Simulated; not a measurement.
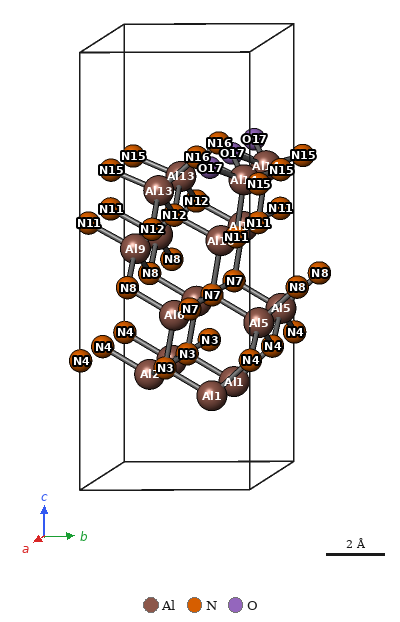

*The starting structure (ball-and-stick view of the 2 × 1 repeat of the cell, with the vacuum cut short, seen slightly off an axis; bonded neighbours outside the cell are drawn too; atoms are numbered from 1 in the order of the input). An atom can appear more than once, as a periodic image.*

Run report: Al8N8O, geometry relaxation (part 1 of 5)

Al8N8O (slab, 17 atoms in the cell), computed with DFT r2SCAN, scalar-relativistic, plane waves, PAW, spin-polarised.

The structure derives from an entry of the Crystallography Open Database. The input holds or restrains some coordinates. Forces given for the steps count only the free coordinates. It belongs to a series of runs on one base structure; here: O put at a hollow N-N-N site. Figures and captions count atoms from 1; the log counts them from 0 in places.

The program's output
```
Engine: dft, x86_64-unknown-linux-gnu
Pseudopotentials: kind: paw
Pseudopotential: Al, paw, valence charge 3, recommended cutoff 500 eV (meta_gga), Al.paw
Pseudopotential: N, paw, valence charge 5, recommended cutoff 500 eV (meta_gga), N.paw
Pseudopotential: O, paw, valence charge 6, recommended cutoff 500 eV (meta_gga), O.paw
Functional definition: r2SCAN
  parameter k0 = 0.174
  parameter k1 = 0.065
  parameter a1 = 4.9479
  exchange = r2scan_x(k0 = k0, k1 = k1, a1 = a1)
  correlation = r2scan_c
Crystal: 17 atoms, lattice volume = 481.673 Å³
Basis set: ecut = 500 eV, 12323 PW (Γ), exchange–correlation on 96×180×800 points (64 copies of the dense FFT grid, shifted against one another)
Bands: 53, of which v1, the nominal top of the filled ones, is band 35 counted from 1 (34 counted from 0)
Symmetry: 1 space group operations
k-points: 23 of 45 (time reversal used)
Non-local potential: Al, projectors of the file, l = 0: 2, l = 1: 2, l = 2: 1
Non-local potential: N, projectors of the file, l = 0: 2, l = 1: 2, l = 2: 1
Non-local potential: O, projectors of the file, l = 0: 2, l = 1: 2, l = 2: 1
PAW form: soft (Blöchl's): semilocal exchange-correlation on the pseudo side does not see the compensation charge
PAW frozen core: Al, regenerated for the run's functional (the file was generated under x = pbe(κ = 0.804, μ = 0.2195149727645171), c = pbe(β = 0.06672455060314922))
PAW frozen core: N, regenerated for the run's functional (the file was generated under x = pbe(κ = 0.804, μ = 0.2195149727645171), c = pbe(β = 0.06672455060314922))
PAW frozen core: O, regenerated for the run's functional (the file was generated under x = pbe(κ = 0.804, μ = 0.2195149727645171), c = pbe(β = 0.06672455060314922))
PAW one-centre angular grid: Al, 302 points (default); XC on 160 Gauss nodes
PAW one-centre angular grid: N, 302 points (default); XC on 160 Gauss nodes
PAW one-centre angular grid: O, 302 points (default); XC on 160 Gauss nodes
Initial density: superposition of atomic densities (neutral atoms: chi_scale 0, normalization atom)
Starting moments: Σ|m| = 2 μB on 1 of 17 sites
Initial wavefunctions: pseudopotential atomic-orbital guess
Functional: x = r2scan, c = r2scan; τ floored in thin density (d = 2e-4 eV/Å³)
```

Cost: the r2SCAN relaxation behind this (17 atoms in its input) needed 52 min of wall time on 2 threads of Intel Xeon 6975P-C (Granite Rapids), with a peak memory of 2.6 GiB. The command was `dft run input.yaml --threads 2 --pin off --max-ram 5120MiB --backend cpu --events-out ev --progress --plain --runs-dir out`. The host was shared, and the program was a development build.
